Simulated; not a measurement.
# InP: band edges against volume, part 2 of 3

Wanted: the band edges of InP over a range of volumes. The cell was relaxed beforehand at this level; its volume lies 3.9 % under that of the starting entry.

DFT LDA, scalar-relativistic, plane waves, PAW.

So far, gap on the ground-state mesh (eV): step 2 (tighter thresholds) 0.641; step 5 (effective masses, V/V0 1.06) 0.322.

## Step 6: Another volume, V/V0 1.03

The next volume of the series.

The cell differs from the one that the last finished run ended in (a 4.193 → 4.152 Å, b 4.193 → 4.152 Å, c 6.883 → 6.821 Å).

Input file input.yaml:

```yaml
crystal:
  lattice:
    - [4.1517343952, -2.875e-07, 0.0]
    - [-2.0758669486, 3.5955075997, 0.0]
    - [0.0, 0.0, 6.8213998108]
  atoms:
    - { symbol: In, position: [0.6666666667, 0.3333333333, 0.5003283697] }
    - { symbol: In, position: [0.3333333333, 0.6666666667, 0.0003283697] }
    - { symbol: P, position: [0.6666666667, 0.3333333333, 0.8746726303] }
    - { symbol: P, position: [0.3333333333, 0.6666666667, 0.3746726303] }
kpoints:
  mp_grid: { grid: [12, 12, 6] }
hamiltonian:
  xc: lda
scf:
  occupations: { method: gaussian, width: 0.02 }
output:
  forces: true
  stress: true
  eigenvalues: true
relax:
  adjacent_minimum: "off"
  f_tol: 0.001
  max_steps: 60
  cell: { stress_tol: 0.02, fix: [volume] }
```

The run is started by

```
> dft run input.yaml --threads 4 --pin off --max-ram 8192MiB --backend cpu --events-out ev --progress --plain --runs-dir out
```

Numbers of over 12 decimals in the logs are rounded to 6 here.

The program printed:

```text
[...]
Crystal: 4 atoms, lattice volume = 101.827 Å³
Basis set: ecut = 420 eV, 1973 PW (Γ)
Bands: 22, of which v1, the nominal top of the filled ones, is band 18 counted from 1 (17 counted from 0)
Symmetry: 12 space group operations
[...]
k-points: 76 of 864 (time reversal used)
[...]
--- Relaxed structure (3 steps of the walk, 3 accepted, 1 SCFs on fresh bases) ---
[...]
cell:  # Å, volume = 101.8271 Å³
    - [4.152503, -2.875634620187663e-7, 0]
    - [-2.076251, 3.596173, 0]
    - [0, 0, 6.818874]
  atoms:
    - { symbol: In, position: [0.666667, 0.333333, 0.500203] }
    - { symbol: In, position: [0.333333, 0.666667, 0.000203411] }
    - { symbol: P, position: [0.666667, 0.333333, 0.874798] }
    - { symbol: P, position: [0.333333, 0.666667, 0.374798] }
[key lines of the parts left out:]
SCF converged after 4 iterations
Free energy (F): -12367.065327 eV
Fermi energy:    6.881633 eV
P = ⅓ Tr σ = -1.9618 GPa (-19.618 kbar)
```

The job ended after 8.9 s (4 threads of Intel Xeon Platinum 8559C (Emerald Rapids), shared host; peak memory 0.58 GiB; 34 s of CPU time).

Little changed from the start: no atom moved by 0.005 Å and no cell edge by 0.1 %.

## Step 7: Bands over the whole zone, band mesh 12×12×6, V/V0 1.03

Input file input.yaml:

```yaml
crystal:
  lattice:
    - [4.1525032703, -2.876e-07, 0.0]
    - [-2.0762513861, 3.5961734652, 0.0]
    - [0.0, 0.0, 6.8188739516]
  atoms:
    - { symbol: In, position: [0.6666666667, 0.3333333333, 0.5002034111] }
    - { symbol: In, position: [0.3333333333, 0.6666666667, 0.0002034111] }
    - { symbol: P, position: [0.6666666667, 0.3333333333, 0.8747975889] }
    - { symbol: P, position: [0.3333333333, 0.6666666667, 0.3747975889] }
kpoints:
  mp_grid: { grid: [12, 12, 6] }
  band_path:
    path:
      - [[0.0, 0.0, 0.0], [0.5, 0.0, 0.0], [0.33333333, 0.33333333, 0.0], [0.0, 0.0, 0.0], [0.0, 0.0, 0.5], [0.5, 0.0, 0.5], [0.33333333, 0.33333333, 0.5], [0.0, 0.0, 0.5]]
      - [[0.5, 0.0, 0.5], [0.5, 0.0, 0.0]]
      - [[0.33333333, 0.33333333, 0.5], [0.33333333, 0.33333333, 0.0]]
    npoints: 8
hamiltonian:
  xc: lda
scf:
  occupations: { method: gaussian, width: 0.01 }
  n_extra_bands: 10
output:
  eigenvalues: true
  boltztrap: { nscf_kmesh: [12, 12, 6] }
checkpoint:
  read: start.run
  write: ck
  compress: false
  write_wavefunctions: false
  write_every: 100000
```

The program printed:

```text
[...]
Crystal: 4 atoms, lattice volume = 101.827 Å³
Basis set: ecut = 420 eV, 1973 PW (Γ)
Bands: 28, of which v1, the nominal top of the filled ones, is band 18 counted from 1 (17 counted from 0)
Symmetry: 12 space group operations
[...]
k-points: 76 of 864 (time reversal used)
[...]
--- Band table (eV; the first three rows and the last of 76) ---
  k-point 0: bands = [... 14 lower, 5.6054, 6.5298, 6.6418, 6.6418, 7.1209, 7.6745, 10.4629, 10.4629, ... 6 higher]
  k-point 1: bands = [... 14 lower, 5.6631, 5.6631, 6.5562, 6.5562, 7.7463, 7.9169, 10.5364, 10.5364, ... 6 higher]
  k-point 2: bands = [... 14 lower, 5.8273, 5.8273, 6.3380, 6.3380, 7.9539, 8.4041, 10.7482, 10.7482, ... 6 higher]
  k-point 75: bands = [... 14 lower, 3.3588, 3.3588, 5.1699, 5.1699, 9.0192, 9.0192, 11.1562, 11.1562, ... 6 higher]
[key lines of the parts left out:]
SCF converged after 3 iterations
Free energy (F): -12367.065327 eV
Fermi energy:    6.881418 eV
```

Run time: 4.8 s. Hardware: 4 threads; peak memory 0.56 GiB; 18 s of CPU time.

The electronic bands at the labelled points (eV, zero at the Fermi level of the run; v1 is the highest filled band, c1 the lowest empty one):

```tsv
point	v4	v3	v2	v1	c1	c2	c3	c4
Γ	-1.28	-0.35	-0.24	-0.24	0.24	0.79	3.58	3.58
M	-3.77	-2.59	-2.23	-1.25	1.45	2.13	3.30	4.42
K	-4.17	-2.82	-2.82	-2.59	2.20	3.91	3.91	5.91
Γ	-1.28	-0.35	-0.24	-0.24	0.24	0.79	3.58	3.58
A	-0.81	-0.81	-0.81	-0.81	1.37	1.37	4.19	4.19
L	-2.08	-2.08	-2.01	-2.01	1.35	1.35	2.93	2.93
H	-3.52	-3.52	-1.71	-1.71	2.14	2.14	4.28	4.28
A	-0.81	-0.81	-0.81	-0.81	1.37	1.37	4.19	4.19
jump to L	-2.08	-2.08	-2.01	-2.01	1.35	1.35	2.93	2.93
M	-3.77	-2.59	-2.23	-1.25	1.45	2.13	3.30	4.42
jump to H	-3.52	-3.52	-1.71	-1.71	2.14	2.14	4.28	4.28
K	-4.17	-2.82	-2.82	-2.59	2.20	3.91	3.91	5.91
```

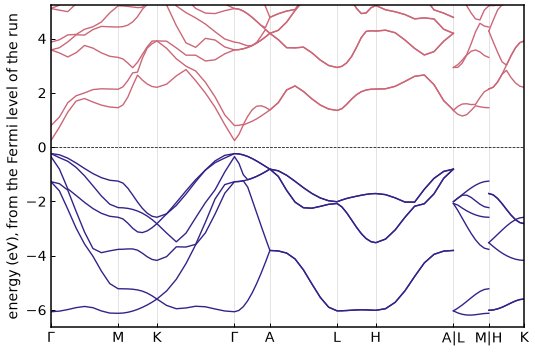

Electronic bands along the path; lines of filled and empty bands in two colours.

The path shows a direct gap of 0.48 eV (valence top at Γ, conduction bottom at Γ).

## Step 8: Effective masses, V/V0 1.03

input.yaml, the sections that differ from step 7:

```yaml
kpoints:
  mp_grid: { grid: [12, 12, 6] }
output:
  eigenvalues: true
  eigenstates:
    kpoints:
      - [0.0, 0.0, 0.0]
      - [0.005287131, -0.002643565, 0.0]
      - [0.0, 0.00457879, 0.0]
      - [0.0, 0.0, 0.00868206]
      - [0.003738566, 0.001368411, 0.0]
      - [0.003738567, -0.005106977, 0.0]
      - [0.003738566, -0.001869283, 0.006139143]
      - [0.003738566, -0.001869283, -0.006139143]
      [... 151 more points cut here ...]
# crystal, hamiltonian, scf, checkpoint: as in step 7
```

The program printed:

```text
[...]
Crystal: 4 atoms, lattice volume = 101.827 Å³
Basis set: ecut = 420 eV, 1973 PW (Γ)
Bands: 28, of which v1, the nominal top of the filled ones, is band 18 counted from 1 (17 counted from 0)
Symmetry: 12 space group operations
[...]
k-points: 76 of 864 (time reversal used)
[...]
--- Band table (eV; the first three rows and the last of 76) ---
  k-point 0: bands = [... 14 lower, 5.6054, 6.5298, 6.6418, 6.6418, 7.1209, 7.6745, 10.4629, 10.4629, ... 6 higher]
  k-point 1: bands = [... 14 lower, 5.6631, 5.6631, 6.5562, 6.5562, 7.7463, 7.9169, 10.5364, 10.5364, ... 6 higher]
  k-point 2: bands = [... 14 lower, 5.8273, 5.8273, 6.3380, 6.3380, 7.9539, 8.4041, 10.7482, 10.7482, ... 6 higher]
  k-point 75: bands = [... 14 lower, 3.3588, 3.3588, 5.1699, 5.1699, 9.0192, 9.0192, 11.1562, 11.1562, ... 6 higher]
[key lines of the parts left out:]
SCF converged after 3 iterations
Free energy (F): -12367.065327 eV
Fermi energy:    6.881418 eV
```

Wall time 5.8 s (4 threads); peak memory 0.6 GiB; 22 s of CPU time.

Principal masses from central differences at 0.008 and 0.03 1/Å; none where several bands meet, where no mass tensor could be fitted or where the gap at the point is too small for a parabola. Band extrema:

```tsv
band	point	k1	k2	k3	valleys in the zone	degeneracy	E - E_VBM (eV)	direct gap there (eV)	m1 (m_e)	m2 (m_e)	m3 (m_e)	DOS mass of one valley (m_e)	conductivity mass (m_e)	non-parabolicity (1/eV)
conduction	Γ	0	0	0	1	1	0.4792	0.4792	0.0401	0.0419	0.0419	0.0413	0.0413	1.9
conduction	(0,-0.5,0.37)	0	-0.5	0.3698	6	1	1.384	2.888	0.214	0.219	2.79	0.508	0.313	-
valence	Γ	0	0	0	1	2	0	0.4792	-	-	-	-	-	-
```

At V/V0 = 1.03 the gap is 0.48 eV, from Γ to Γ, against 0.32 eV (Γ to Γ) at 1.06.

## Step 9: Another volume, V/V0 0.97

The next volume of the series.

The cell differs from the one that the last finished run ended in (a 4.153 → 4.070 Å, b 4.153 → 4.070 Å, c 6.819 → 6.686 Å).

Input file input.yaml:

```yaml
crystal:
  lattice:
    - [4.0695001158, -2.818e-07, 0.0]
    - [-2.0347498138, 3.5242906219, 0.0]
    - [0.0, 0.0, 6.6862869051]
  atoms:
    - { symbol: In, position: [0.6666666667, 0.3333333333, 0.5003283697] }
    - { symbol: In, position: [0.3333333333, 0.6666666667, 0.0003283697] }
    - { symbol: P, position: [0.6666666667, 0.3333333333, 0.8746726303] }
    - { symbol: P, position: [0.3333333333, 0.6666666667, 0.3746726303] }
kpoints:
  mp_grid: { grid: [12, 12, 6] }
hamiltonian:
  xc: lda
scf:
  occupations: { method: gaussian, width: 0.02 }
output:
  forces: true
  stress: true
  eigenvalues: true
relax:
  adjacent_minimum: "off"
  f_tol: 0.001
  max_steps: 60
  cell: { stress_tol: 0.02, fix: [volume] }
```

The program printed:

```text
[...]
Crystal: 4 atoms, lattice volume = 95.895 Å³
Basis set: ecut = 420 eV, 1859 PW (Γ)
Bands: 22, of which v1, the nominal top of the filled ones, is band 18 counted from 1 (17 counted from 0)
Symmetry: 12 space group operations
[...]
k-points: 76 of 864 (time reversal used)
[...]
--- Relaxed structure (2 steps of the walk, 2 accepted, 1 SCFs on fresh bases) ---
[...]
cell:  # Å, volume = 95.8954 Å³
    - [4.068194, -2.817407793432128e-7, 0]
    - [-2.034097, 3.523160, 0]
    - [0, 0, 6.690579]
  atoms:
    - { symbol: In, position: [0.666667, 0.333333, 0.500489] }
    - { symbol: In, position: [0.333333, 0.666667, 0.00048895] }
    - { symbol: P, position: [0.666667, 0.333333, 0.874512] }
    - { symbol: P, position: [0.333333, 0.666667, 0.374512] }
[key lines of the parts left out:]
SCF converged after 5 iterations
Free energy (F): -12367.063289 eV
Fermi energy:    7.832202 eV
P = ⅓ Tr σ = 2.3114 GPa (23.114 kbar)
```

The job ended after 6.2 s (4 threads; peak memory 0.56 GiB; 23 s of CPU time).

Little changed from the start: no atom moved by 0.005 Å and no cell edge by 0.1 %.

## Step 10: Bands over the whole zone, band mesh 12×12×6, V/V0 0.97

Input file input.yaml:

```yaml
crystal:
  lattice:
    - [4.0681944746, -2.817e-07, 0.0]
    - [-2.0340969933, 3.5231599035, 0.0]
    - [0.0, 0.0, 6.6905793706]
  atoms:
    - { symbol: In, position: [0.6666666667, 0.3333333333, 0.5004889499] }
    - { symbol: In, position: [0.3333333333, 0.6666666667, 0.0004889499] }
    - { symbol: P, position: [0.6666666667, 0.3333333333, 0.8745120501] }
    - { symbol: P, position: [0.3333333333, 0.6666666667, 0.3745120501] }
kpoints:
  mp_grid: { grid: [12, 12, 6] }
  band_path:
    path:
      - [[0.0, 0.0, 0.0], [0.5, 0.0, 0.0], [0.33333333, 0.33333333, 0.0], [0.0, 0.0, 0.0], [0.0, 0.0, 0.5], [0.5, 0.0, 0.5], [0.33333333, 0.33333333, 0.5], [0.0, 0.0, 0.5]]
      - [[0.5, 0.0, 0.5], [0.5, 0.0, 0.0]]
      - [[0.33333333, 0.33333333, 0.5], [0.33333333, 0.33333333, 0.0]]
    npoints: 8
hamiltonian:
  xc: lda
scf:
  occupations: { method: gaussian, width: 0.01 }
  n_extra_bands: 10
output:
  eigenvalues: true
  boltztrap: { nscf_kmesh: [12, 12, 6] }
checkpoint:
  read: start.run
  write: ck
  compress: false
  write_wavefunctions: false
  write_every: 100000
```

The program printed:

```text
[...]
Crystal: 4 atoms, lattice volume = 95.895 Å³
Basis set: ecut = 420 eV, 1859 PW (Γ)
Bands: 28, of which v1, the nominal top of the filled ones, is band 18 counted from 1 (17 counted from 0)
Symmetry: 12 space group operations
[...]
k-points: 76 of 864 (time reversal used)
[...]
--- Band table (eV; the first three rows and the last of 76) ---
  k-point 0: bands = [... 14 lower, 6.2994, 7.2910, 7.4287, 7.4287, 8.2354, 8.6000, 11.2412, 11.2412, ... 6 higher]
  k-point 1: bands = [... 14 lower, 6.3618, 6.3623, 7.3345, 7.3345, 8.6727, 8.9702, 11.3170, 11.3170, ... 6 higher]
  k-point 2: bands = [... 14 lower, 6.5395, 6.5395, 7.0953, 7.0953, 8.8856, 9.4171, 11.5358, 11.5358, ... 6 higher]
  k-point 75: bands = [... 14 lower, 3.8481, 3.8481, 5.8097, 5.8097, 9.8787, 9.8787, 11.9054, 11.9054, ... 6 higher]
[key lines of the parts left out:]
SCF converged after 2 iterations
Free energy (F): -12367.063289 eV
Fermi energy:    7.832076 eV
```

Wall time 4.3 s (4 threads); peak memory 0.54 GiB.

## Step 11: Effective masses, V/V0 0.97

input.yaml, the sections that differ from step 10:

```yaml
kpoints:
  mp_grid: { grid: [12, 12, 6] }
output:
  eigenvalues: true
  eigenstates:
    kpoints:
      - [0.0, 0.0, 0.0]
      - [0.005179786, -0.002589893, 0.0]
      - [0.0, 0.004485827, 0.0]
      - [0.0, 0.0, 0.00851871]
      - [0.003662662, 0.001340628, 0.0]
      - [0.003662662, -0.005003289, 0.0]
      - [0.003662662, -0.001831331, 0.006023638]
      - [0.003662662, -0.001831331, -0.006023638]
      [... 204 more points cut here ...]
# crystal, hamiltonian, scf, checkpoint: as in step 10
```

The program printed:

```text
[...]
Crystal: 4 atoms, lattice volume = 95.895 Å³
Basis set: ecut = 420 eV, 1859 PW (Γ)
Bands: 28, of which v1, the nominal top of the filled ones, is band 18 counted from 1 (17 counted from 0)
Symmetry: 12 space group operations
[...]
k-points: 76 of 864 (time reversal used)
[...]
--- Band table (eV; the first three rows and the last of 76) ---
  k-point 0: bands = [... 14 lower, 6.2994, 7.2910, 7.4287, 7.4287, 8.2354, 8.6000, 11.2412, 11.2412, ... 6 higher]
  k-point 1: bands = [... 14 lower, 6.3618, 6.3623, 7.3345, 7.3345, 8.6727, 8.9702, 11.3170, 11.3170, ... 6 higher]
  k-point 2: bands = [... 14 lower, 6.5395, 6.5395, 7.0953, 7.0953, 8.8856, 9.4171, 11.5358, 11.5358, ... 6 higher]
  k-point 75: bands = [... 14 lower, 3.8481, 3.8481, 5.8097, 5.8097, 9.8787, 9.8787, 11.9054, 11.9054, ... 6 higher]
[key lines of the parts left out:]
SCF converged after 2 iterations
Free energy (F): -12367.063289 eV
Fermi energy:    7.832076 eV
```

It took 6.3 s on 4 threads; peak memory 0.64 GiB; 24 s of CPU time.

At V/V0 = 0.97 the gap is 0.81 eV, from Γ to Γ, against 0.48 eV (Γ to Γ) at 1.03.

## Step 12: Another volume, V/V0 0.94

The next volume of the series.

The cell differs from the one that the last finished run ended in (a 4.068 → 4.027 Å, b 4.068 → 4.027 Å, c 6.691 → 6.617 Å).

Input file input.yaml:

```yaml
crystal:
  lattice:
    - [4.0271064067, -2.789e-07, 0.0]
    - [-2.0135529618, 3.4875765914, 0.0]
    - [0.0, 0.0, 6.6166330178]
  atoms:
    - { symbol: In, position: [0.6666666667, 0.3333333333, 0.5003283697] }
    - { symbol: In, position: [0.3333333333, 0.6666666667, 0.0003283697] }
    - { symbol: P, position: [0.6666666667, 0.3333333333, 0.8746726303] }
    - { symbol: P, position: [0.3333333333, 0.6666666667, 0.3746726303] }
kpoints:
  mp_grid: { grid: [12, 12, 6] }
hamiltonian:
  xc: lda
scf:
  occupations: { method: gaussian, width: 0.02 }
output:
  forces: true
  stress: true
  eigenvalues: true
relax:
  adjacent_minimum: "off"
  f_tol: 0.001
  max_steps: 60
  cell: { stress_tol: 0.02, fix: [volume] }
```

The program printed:

```text
[...]
Crystal: 4 atoms, lattice volume = 92.930 Å³
Basis set: ecut = 420 eV, 1811 PW (Γ)
Bands: 22, of which v1, the nominal top of the filled ones, is band 18 counted from 1 (17 counted from 0)
Symmetry: 12 space group operations
[...]
k-points: 76 of 864 (time reversal used)
[...]
--- Relaxed structure (4 steps of the walk, 4 accepted, 1 SCFs on fresh bases) ---
[...]
cell:  # Å, volume = 92.9296 Å³
    - [4.024783, -2.7874802083578874e-7, 0]
    - [-2.012391, 3.485564, 0]
    - [0.0, 0, 6.624276]
  atoms:
    - { symbol: In, position: [0.666667, 0.333333, 0.500653] }
    - { symbol: In, position: [0.333333, 0.666667, 0.000653309] }
    - { symbol: P, position: [0.666667, 0.333333, 0.874348] }
    - { symbol: P, position: [0.333333, 0.666667, 0.374348] }
[key lines of the parts left out:]
SCF converged after 4 iterations
Free energy (F): -12366.995854 eV
Fermi energy:    8.351018 eV
P = ⅓ Tr σ = 5.0512 GPa (50.512 kbar)
```

The job ended after 9.2 s (4 threads; peak memory 0.55 GiB; 35 s of CPU time).

The steps of the relaxation:

```tsv
step	energy less that of the first step (eV)	largest force component (eV/Å)	pressure (GPa)	volume (Å³)
1	0.0000	0.0193	5.06	92.93
2	-0.0001	0.0036	5.05	92.93
3	-0.0001	0.0024	5.05	92.93
4	-0.0001	0.0000	5.05	92.93
5*	-0.0001	0.0000	5.05	92.93
```

Relaxation steps marked * repeat the geometry before them on a plane-wave basis chosen anew for their cell, so energy and pressure can jump there.

Forces are held to the 12 operations that the run works with; a distortion that breaks them can't arise in this run.

```tsv
conventional cell, symmetrised	before	after	change
a (Å)	4.027	4.025	-0.1 %
b (Å)	4.027	4.025	-0.1 %
c (Å)	6.617	6.624	+0.1 %
volume (Å³/atom)	23.23	23.23	+0.0 %
```

Final coordinates:

```xyz
4
Lattice="4.0248 0.0000 0.0000 -2.0124 3.4856 0.0000 0.0000 0.0000 6.6243" Properties=species:S:1:pos:R:3 pbc="T T T"
In    2.0124    1.1619    3.3165
In    0.0000    2.3237    0.0043
P     2.0124    1.1619    5.7919
P     0.0000    2.3237    2.4798
```

## Step 13: Band mesh and path, band mesh 12×12×6, V/V0 0.94

Input file input.yaml:

```yaml
crystal:
  lattice:
    - [4.0247826771, -2.787e-07, 0.0]
    - [-2.0123910972, 3.4855641825, 0.0]
    - [0.0, 0.0, 6.6242755196]
  atoms:
    - { symbol: In, position: [0.6666666667, 0.3333333333, 0.5006533095] }
    - { symbol: In, position: [0.3333333333, 0.6666666667, 0.0006533095] }
    - { symbol: P, position: [0.6666666667, 0.3333333333, 0.8743476905] }
    - { symbol: P, position: [0.3333333333, 0.6666666667, 0.3743476905] }
kpoints:
  mp_grid: { grid: [12, 12, 6] }
  band_path:
    path:
      - [[0.0, 0.0, 0.0], [0.5, 0.0, 0.0], [0.33333333, 0.33333333, 0.0], [0.0, 0.0, 0.0], [0.0, 0.0, 0.5], [0.5, 0.0, 0.5], [0.33333333, 0.33333333, 0.5], [0.0, 0.0, 0.5]]
      - [[0.5, 0.0, 0.5], [0.5, 0.0, 0.0]]
      - [[0.33333333, 0.33333333, 0.5], [0.33333333, 0.33333333, 0.0]]
    npoints: 8
hamiltonian:
  xc: lda
scf:
  occupations: { method: gaussian, width: 0.01 }
  n_extra_bands: 10
output:
  eigenvalues: true
  boltztrap: { nscf_kmesh: [12, 12, 6] }
checkpoint:
  read: start.run
  write: ck
  compress: false
  write_wavefunctions: false
  write_every: 100000
```

The program printed:

```text
[...]
Crystal: 4 atoms, lattice volume = 92.930 Å³
Basis set: ecut = 420 eV, 1811 PW (Γ)
Bands: 28, of which v1, the nominal top of the filled ones, is band 18 counted from 1 (17 counted from 0)
Symmetry: 12 space group operations
[...]
k-points: 76 of 864 (time reversal used)
[...]
--- Band table (eV; the first three rows and the last of 76) ---
  k-point 0: bands = [... 14 lower, 6.6815, 7.7101, 7.8628, 7.8628, 8.8389, 9.1060, 11.6654, 11.6654, ... 6 higher]
  k-point 1: bands = [... 14 lower, 6.7465, 6.7964, 7.7638, 7.7638, 9.1789, 9.5485, 11.7423, 11.7423, ... 6 higher]
  k-point 2: bands = [... 14 lower, 6.9318, 6.9318, 7.5127, 7.5127, 9.3934, 9.9662, 11.9648, 11.9648, ... 6 higher]
  k-point 75: bands = [... 14 lower, 4.1170, 4.1170, 6.1615, 6.1615, 10.3451, 10.3451, 12.3123, 12.3123, ... 6 higher]
[key lines of the parts left out:]
SCF converged after 2 iterations
Free energy (F): -12366.995854 eV
Fermi energy:    8.350912 eV
```

Run time: 4.3 s. Hardware: 4 threads; peak memory 0.54 GiB; 16 s of CPU time.

(Part 2 of 3 ends here.)

[Launcher and loader lines and one remark on files are left out of these logs.]

[Logs are printed without paths, hosts, clocks, repeated set-up lines and the standing remarks that a program may print on its own settings, such as how far it seeks lower states.]

[Hosts, paths, dates, database ids (printed as entryN), source tags and the programs' standing remarks are cut or masked in the printed files.]
